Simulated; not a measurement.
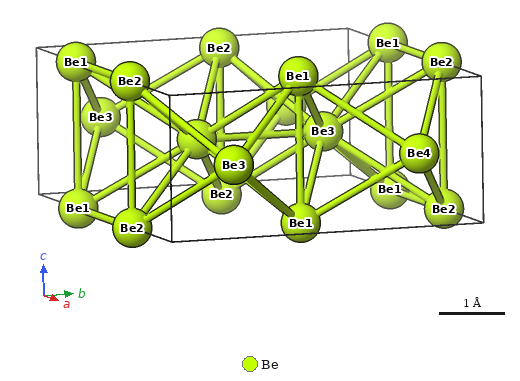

Figure 1. The structure (ball-and-stick view of the cell 2 times as large as that of the calculation, set on its symmetry axes, seen slightly off an axis; atoms are numbered from 1 in the order of the input). Near neighbours in the crystal (not all of them lie inside the picture): Be has 11 Be at 2.11 to 2.28 Å.

# Field-gradient calculation, with input and output: Be

Be (C2/m, 4 atoms in the cell), computed with DFT, PBEsol, PAW with the program's default frozen-core files, scalar-relativistic, no spin polarisation.

The structure derives from a Materials Project entry. It belongs to a series of runs on one base structure; here: equal xy, yz and zx shear strains of +3 %, PAW files. Figures and captions count atoms from 1; the log counts them from 0 in places.

## What the program printed
```
Engine: dft, aarch64-unknown-linux-gnu
Pseudopotentials: kind: paw
Pseudopotential: Be, paw, valence charge 2, recommended cutoff 420 eV (normal), Be.paw
Functional definition: PBEsol
  exchange = pbesol_x
  correlation = pbesol_c
Crystal: 4 atoms, lattice volume = 32.005 Å³
Basis set: ecut = 420 eV, 623 PW (Γ), exchange–correlation on 54×54×32 points (8 copies of the dense FFT grid, shifted against one another)
Bands: 8, of which v1, the nominal top of the filled ones, is band 4 counted from 1 (3 counted from 0)
Symmetry: 4 space group operations
Space group: C2/m (ITA 12), of the structure as read, at distance tolerance 3.2e-5 Å
k-points: 320 of 1134
Non-local potential: Be, projectors of the file, l = 0: 2, l = 1: 2, l = 2: 1
PAW form: soft (Blöchl's): semilocal exchange-correlation on the pseudo side does not see the compensation charge
PAW frozen core: Be, regenerated for the run's functional, and the local potential with it (the file was generated under x = pbe(κ = 0.804, μ = 0.2195149727645171), c = pbe(β = 0.06672455060314922))
PAW one-centre angular grid: Be, 110 points (default); XC on 64 Gauss nodes
Initial density: superposition of atomic densities (neutral atoms: chi_scale 0, normalization atom), corrected by the library's trained network
Initial wavefunctions: pseudopotential atomic-orbital guess
Functional: x = pbesol(κ = 0.804, μ = 0.12345679012345678), c = pbesol(β = 0.046)
SCF iter   1: F=—  HF=-361.140226 eV  |F-HF|=—  |Δ(HF+E_count)|=         —  Δρ=1.65e-3  dr2=5.99e-4  ethr=1.77e-3  ⟨swp⟩=5.8  Hψ=18994  notcnv=0
preconditioner: auto → none  [metal: Δε(μ)=0.006 eV  Ē_g=9.421 eV  σ=0.050 eV  W_gap=0.03  n_scr=4 (ndim 8)  ℏωp=18.6 eV  f_vac=0.000  D(μ)=0.58/eV (n_scr^D=4)  sad-step TF]
SCF iter   2: F=—  HF=-361.140080 eV  |F-HF|=—  |Δ(HF+E_count)|=   1.46e-4  Δρ=1.00e-3  dr2=2.24e-4  ethr=7.49e-6  ⟨swp⟩=1.2  Hψ=5205  notcnv=0
SCF iter   3: F=—  HF=-361.139985 eV  |F-HF|=—  |Δ(HF+E_count)|=   9.49e-5  Δρ=2.90e-5  dr2=1.29e-7  ethr=2.79e-6  ⟨swp⟩=1.0  Hψ=2560  notcnv=0
SCF iter   4: F=—  HF=-361.139985 eV  |F-HF|=—  |Δ(HF+E_count)|=   1.78e-7  Δρ=4.92e-6  dr2=1.18e-8  ethr=1.61e-9  ⟨swp⟩=2.0  Hψ=3849  notcnv=0
iter 5 did not close the SCF: its close was put off for the readings that it lacked (scf_convergence_deferred on its scf_iter line)
SCF iter   5: F=-361.139985 eV  HF=-361.139985 eV  |F-HF|=5.26e-9  |Δ(HF+E_count)|=   2.02e-9  Δρ=2.58e-6  dr2=6.50e-9  ethr=1.47e-10  ⟨swp⟩=2.1  Hψ=3657  notcnv=0
SCF iter   6: F=-361.139985 eV  HF=-361.139985 eV  |F-HF|=2.37e-10  |Δ(HF+E_count)|=   2.16e-9  Δρ=5.87e-7  dr2=2.97e-10  ethr=8.12e-11  ⟨swp⟩=4.1  Hψ=11008  notcnv=0
SCF 1 converged in 6 iterations: F = -361.139985 eV  dr2 = 2.97e-10
  greatest PAW one-centre occupation: 0.362 electrons in one spin orbital (limit 2), on the Be atom at site 3 (counted from 0), in its partial waves of l = 0
```

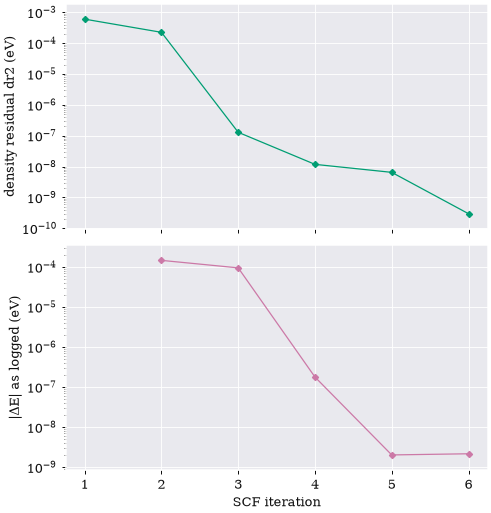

Figure 2. Convergence of the self-consistent field: density residual dr2 and size of the energy change against the SCF iteration. The residual falls at every step.

```
SCF converged after 6 iterations
Free energy (F): -361.139985 eV
Harris-Foulkes:  -361.139985 eV  (|F-HF|=2.37e-10)
Internal energy: -361.135301 eV  (E = F + TS)
E sigma→0 (E₀):  -361.137643 eV
Entropy (-TS):   -0.004685 eV (-1.171 meV/atom)
Fermi energy:    7.863752 eV
--- Per-component energies (eV) ---
  E_band       = 23.879277
  E_kinetic    = 83.828175
  E_local      = 10.712987  (includes V_loc(G=0)·N_el)
  E_nonlocal   = 17.766979
  E_hartree    = 0.213267
  E_xc         = -78.664624
  E_vxc        = -83.402083  (∫ρ·V_xc dr)
  E_paw        = -228.923121  (= ΣΔE_a)
  E_vpaw       = -5.453310  (= ΣTr[D̂ρ^β])
  E_aug_tail   = -0.000003  (compensation charges beyond the density's cutoff)
  E_ewald      = -166.107087
  E_core_change = 0.038125  (= ΣΔE_core)
  E_smearing   = -0.004685  (= −TS)
  E_closure    = 0.000000  (closes the sum)
  Σ components = -361.139985   (vs F -361.139985, Δ=0.00e0)
--- Forces (eV/Å), atoms counted from 1 ---
  atom   1  Be    -0.01868668    -0.01868668    -0.07369539
  atom   2  Be     0.01868668     0.01868668     0.07369539
  atom   3  Be    -0.01391680     0.01391680     0.00000000
  atom   4  Be     0.01391680    -0.01391680    -0.00000000
  max |Σ_I F_I| component: 1.39e-17 eV/Å
--- Stress (GPa, compression-positive) ---
       -0.384713      -4.015413      -5.190295
       -4.015413      -0.384713      -5.190295
       -5.190295      -5.190295      -1.787542
  P = ⅓ Tr σ = -0.8523 GPa (-8.523 kbar)
--- PAW observables at the nuclei: V_zz in 10²¹ V/m², potentials from the cell's mean, atoms counted from 1 ---
  atom   1  Be V_zz =    +0.113958   η = 0.8515   by run symmetry: allowed
            electrostatic potential = -242.403125 V   contact ρ = 235.696322 e/Å³
  atom   2  Be V_zz =    +0.113958   η = 0.8515   by run symmetry: allowed
            electrostatic potential = -242.403125 V   contact ρ = 235.696322 e/Å³
  atom   3  Be V_zz =    +0.172291   η = 0.4435   by run symmetry: allowed
            electrostatic potential = -242.464122 V   contact ρ = 235.727559 e/Å³
  atom   4  Be V_zz =    +0.172291   η = 0.4435   by run symmetry: allowed
            electrostatic potential = -242.464122 V   contact ρ = 235.727559 e/Å³
--- Band table (eV; the first three rows and the last of 320) ---
  k-point 0: bands = ["-3.2728", "2.9001", "3.4668", "6.8542", "6.8820", "12.2212", "13.2152", "15.1917"]
  k-point 1: bands = ["-3.1647", "3.0382", "3.6101", "6.9384", "6.9622", "12.2899", "13.2897", "15.0189"]
  k-point 2: bands = ["-2.8401", "3.4511", "4.0396", "7.1821", "7.1950", "12.4444", "12.6576", "13.5111"]
  k-point 319: bands = ["3.8353", "4.0948", "4.4118", "4.6724", "9.0055", "9.9939", "10.0588", "10.0679"]
```

## File rho_z.tsv
```
# z_ang	rho[e/angstrom^3]
# format = dft-planar-average/11
# lattice	3.746814000	0.056202210	0.056202210
# lattice	0.056202210	3.746814000	0.056202210
# lattice	0.034219200	0.034219200	2.281280000
# sites	4
# site	4	1.131047445	1.131047445	0.033429974
# site	4	2.671968765	2.671968765	0.078974446
# site	4	0.821000234	3.016235176	1.196842210
# site	4	3.016235176	0.821000234	1.196842210
0.000000	2.423269e-1
0.142612	2.445723e-1
0.285224	2.499392e-1
0.427836	2.552318e-1
0.570448	2.574204e-1
0.713060	2.553005e-1
0.855672	2.500707e-1
0.998285	2.447513e-1
1.140897	2.425244e-1
1.283509	2.447513e-1
1.426121	2.500707e-1
1.568733	2.553005e-1
1.711345	2.574204e-1
1.853957	2.552318e-1
1.996569	2.499392e-1
2.139181	2.445723e-1
```

## File v_z.tsv
```
# z_ang	v_es[eV]	v_tot[eV]
# format = dft-planar-average/11
# xc	pbesol
# density_cutoff_ev	1680
# datasets	Be=:simpson_from_first_knot:soft:shift=-187476
# lattice	3.746814000	0.056202210	0.056202210
# lattice	0.056202210	3.746814000	0.056202210
# lattice	0.034219200	0.034219200	2.281280000
# sites	4
# site	4	1.131047445	1.131047445	0.033429974
# site	4	2.671968765	2.671968765	0.078974446
# site	4	0.821000234	3.016235176	1.196842210
# site	4	3.016235176	0.821000234	1.196842210
0.000000	-5.877417e-1	-1.150368e1
0.142612	-2.362579e-1	-1.110477e1
0.285224	6.514028e-1	-1.005520e1
0.427836	1.640782e0	-8.914733e0
0.570448	2.076968e0	-8.442453e0
0.713060	1.642517e0	-8.913569e0
0.855672	6.546216e-1	-1.005206e1
0.998285	-2.320333e-1	-1.110035e1
1.140897	-5.831602e-1	-1.149868e1
1.283509	-2.320333e-1	-1.110035e1
1.426121	6.546216e-1	-1.005206e1
1.568733	1.642517e0	-8.913569e0
1.711345	2.076968e0	-8.442453e0
1.853957	1.640782e0	-8.914733e0
1.996569	6.514028e-1	-1.005520e1
2.139181	-2.362579e-1	-1.110477e1
```

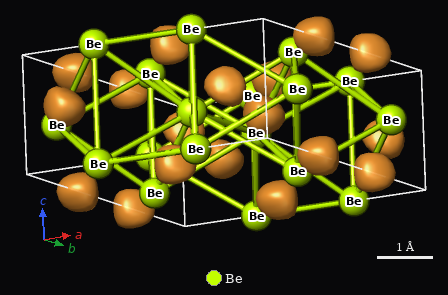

Figure 3. Isosurface of the ELF at 0.75 (orange), seen at an oblique angle. Only the valence region is drawn (cores and ρ < 0.01 e/Å³ removed). Sticks mark near contacts. The outline is the cell set on symmetry axes. Profiles from the grid: Be–Be (2.11 Å): the ELF peaks at about 0.70 between the atoms. Be–Be (2.18 Å): the ELF peaks at about 0.65 between the atoms. Core electrons are frozen (PAW), so the fields are smoothed inside the atomic spheres.

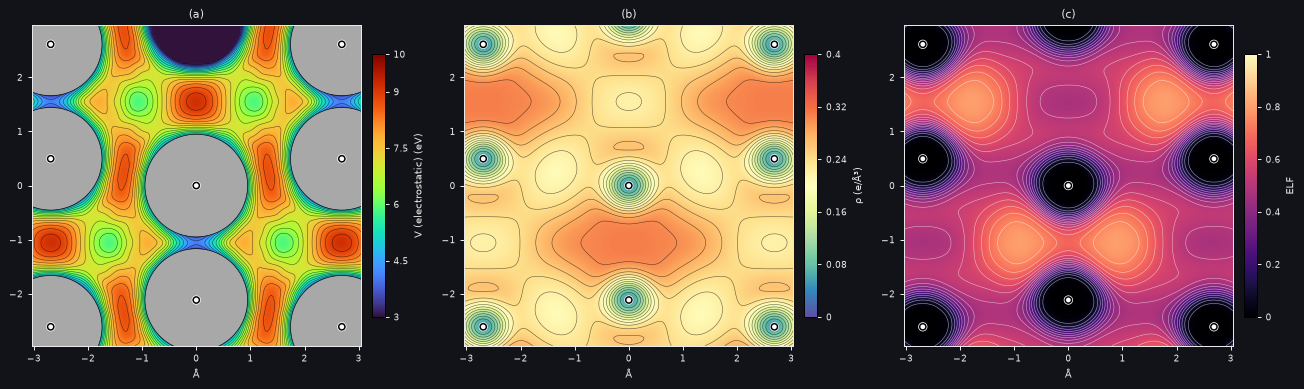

Figure 4. (a) electrostatic potential (local pseudopotential plus Hartree) felt by an electron; (b) valence electron density; (c) electron localisation function on the (001) plane of the conventional cell. Circles mark the nuclei in the plane (Be). Grey discs, where drawn, cover atomic cores. The section cuts through Be sites. Be–Be (2.11 Å): ρ at the midpoint is about 0.31 e/Å³, a local maximum along the line; the ELF peaks at about 0.70 between the atoms. Away from the nuclei the density in this plane falls to 0.21 e/Å³ at its lowest.Outside the cores the potential energy rises away from the atoms and is highest about 1.5 Å from the nearest atoms; outside the discs it spans about 5 eV, and its zero is arbitrary.

This output came from the following input.

## Input
```yaml
crystal:
  lattice:
    - [3.746814, 0.05620221, 0.05620221]
    - [0.05620221, 3.746814, 0.05620221]
    - [0.0342192, 0.0342192, 2.28128]
  atoms:
    - { symbol: Be, position: [0.297408, 0.297408, 0.0] }
    - { symbol: Be, position: [0.702592, 0.702592, 0.0] }
    - { symbol: Be, position: [0.202592, 0.797408, 0.5] }
    - { symbol: Be, position: [0.797408, 0.202592, 0.5] }
kpoints:
  mp_grid: { grid: [9, 9, 14] }
scf:
  occupations: { method: fermi_dirac, width: 0.05 }
hamiltonian:
  xc: pbesol
  pseudopotentials: { kind: paw }
output:
  forces: true
  stress: true
  eigenvalues: true
  efg: { contact_densities: true }
  write_density: true
  write_potential: true
  elf: true
  volumetric_format: npy
```

Launched with:
```bash
dft run input.yaml --threads 1 --pin off --max-ram 6144MiB --backend cpu --events-out ev --progress --plain --runs-dir out
```

## Key numbers

| quantity | value |
| --- | --- |
| outcome | converged |
| space group (tolerance 0.01 Å) | C2/m (12) |
| electrons treated | 8 |
| free energy | −361.1400 eV |
| Fermi energy | 7.864 eV |
| pressure | −0.85 GPa |
| field gradient V_zz (10²¹ V/m²) | Be 0.11, Be 0.11, Be 0.17, Be 0.17 |
| largest force (length of the vector) | 0.078 eV/Å |
| hardware | 1 thread of Arm Neoverse V1, 24 GiB of memory available, shared host |
| wall time | 7.8 s |
| peak memory | 0.36 GiB |
